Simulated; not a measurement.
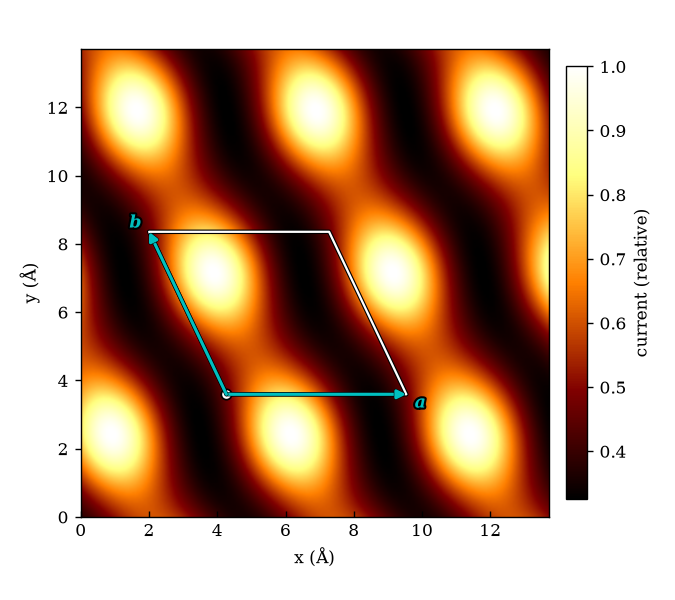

Constant-height image 3.0 Å above the topmost atom of Mg2Pt(110) (I4/mcm bulk, the cell from a database of computed structures, not from a measurement, 8 atomic planes (those closer than 0.6 Å count as one), 7 Å, Mg-terminated) with one Pt vacancy per surface cell, sample bias −2.00 V. The white outline is the surface cell of the coordinates below, with its origin (dot) on a lattice point and its vectors a and b marked.

Model: Tersoff–Hamann, s-wave tip, no tip–sample forces. Bias windows are sharp sums over the levels of the k mesh.

All numbers here come from an electronic-structure code, DFT PBE, scalar-relativistic, plane waves, PAW. Cutoff 420 eV, 11 × 11 k-points, Gaussian smearing 0.1 eV, dipole correction. The slab is a cut without reconstruction beyond its cell, at the source's lattice constants, with its lower half held fixed and the rest relaxed. The defects repeat every 5.3 Å and interact, so states at the Fermi level and the work function belong to this dense array. No spin polarisation. Spin–orbit coupling is left out; with Pt it can shift levels and gaps.

```yaml
crystal:
  lattice:
    - [5.27242, 0.00000, 0.00000]
    - [-2.26345, 4.76185, 0.00000]
    - [0.00000, 0.00000, 24.30017]
  atoms:
    - { symbol: Mg, position: [0.56893, 0.43107, 0.34979] }
    - { symbol: Mg, position: [0.93107, 0.06893, 0.34979] }
    - { symbol: Mg, position: [0.25000, 0.75000, 0.41622] }
    - { symbol: Pt, position: [0.25000, 0.25000, 0.44150] }
    - { symbol: Pt, position: [0.75000, 0.75000, 0.44150] }
    - { symbol: Mg, position: [0.75000, 0.25000, 0.46679] }
    - { symbol: Mg, position: [0.07348, 0.93186, 0.53366] }
    - { symbol: Mg, position: [0.42652, 0.56814, 0.53366] }
    - { symbol: Mg, position: [0.75000, 0.25000, 0.60237] }
    - { symbol: Pt, position: [0.25000, 0.25000, 0.62064] }
    - { symbol: Mg, position: [0.25000, 0.75000, 0.64768] }
```

The last single point, restarted from the relaxation's density, took 6.8 min on 2 threads of Arm Neoverse N1, with other jobs on the host, peak memory 2.2 GiB.

**Assign the bright and dark features to the surface structure.**

The brightest spots lie over the top Mg atoms; the darkest points are over the vacancy and the Mg atoms 1.1 Å below the top plane. The brightest point carries 3.1 times the current of the darkest.
